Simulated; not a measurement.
# Sb on the Zn site in ZnO: how the atoms around it move

Sb on the Zn site in ZnO, a crystal with space group P6₃mc: charge state +1, in a supercell of 72 atoms. The atoms were relaxed with r²SCAN.

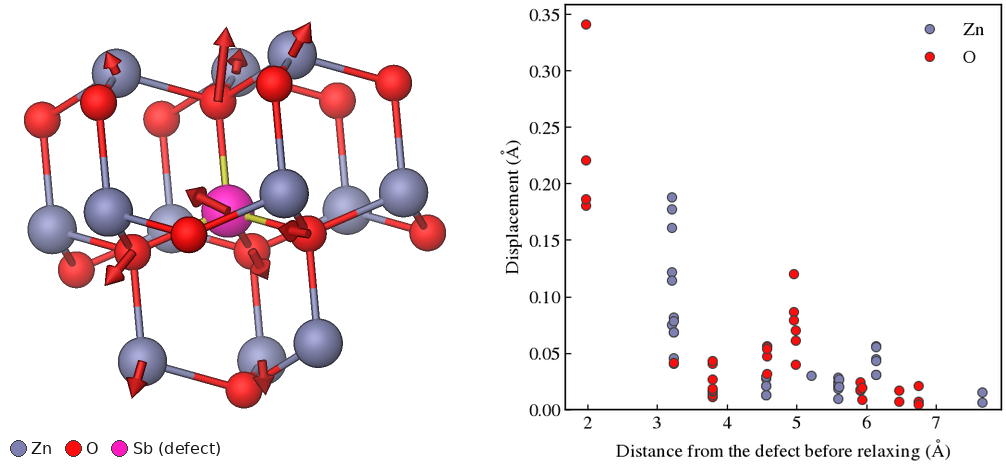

Left: the surroundings of the defect before relaxing, with arrows 4 times as long as the displacements. Right: how far each other atom moves.

The nearest neighbours of the Sb atom are four O. Their distance from it grows from 1.97 to 2.12 Å on average. They don't all do so alike: afterwards they lie between 2.04 and 2.21 Å away. Sb itself leaves the site's centre by 0.26 Å. The largest displacement of another atom is 0.34 Å; beyond 4.9 Å, half the shortest distance between a defect and its periodic image, no atom moves by more than 0.13 Å.

Cost of the run (relaxation of atoms, r2SCAN, Zn35SbO36, 72 atoms, charge +1, k-mesh 1×1×1, cutoff 500 eV): 4.8 min of wall time on 4 threads of Arm Neoverse V2, shared host.
